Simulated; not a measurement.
# Magnetic order in a calculation of Cs₂CoBr₄

Cs₂CoBr₄ (space group Pnma, No. 62). Collinear spins, PBEsol+U. Arrows show the moments; their direction in space is only a way to draw them. Other atoms are drawn small. Thin lines mark a cell that repeats in the calculation.

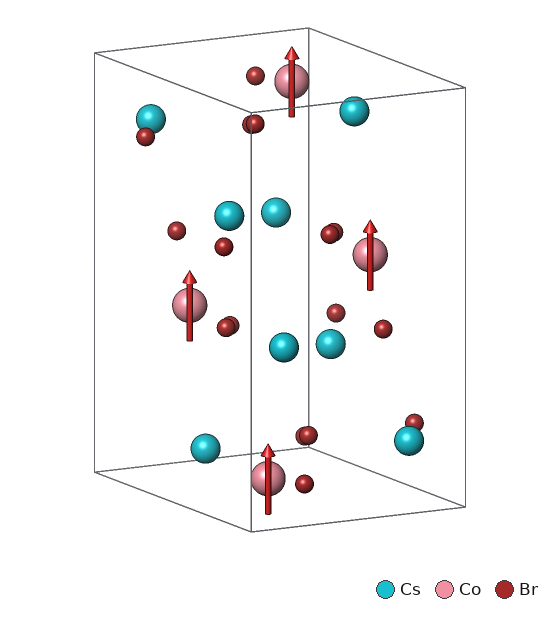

The Co atoms carry 2.50 μB each, as the program attributes them to the atoms. All Co moments point the same way: the order is ferromagnetic. One run doesn't tell whether another order has a lower energy.

Measured cost: 3.4 min on 16 threads of Arm Neoverse V1, shared host (SCF, PBEsol+U, spin-polarised, Cs2CoBr4, 28 atoms, k-mesh 4×4×4, cutoff 420 eV).
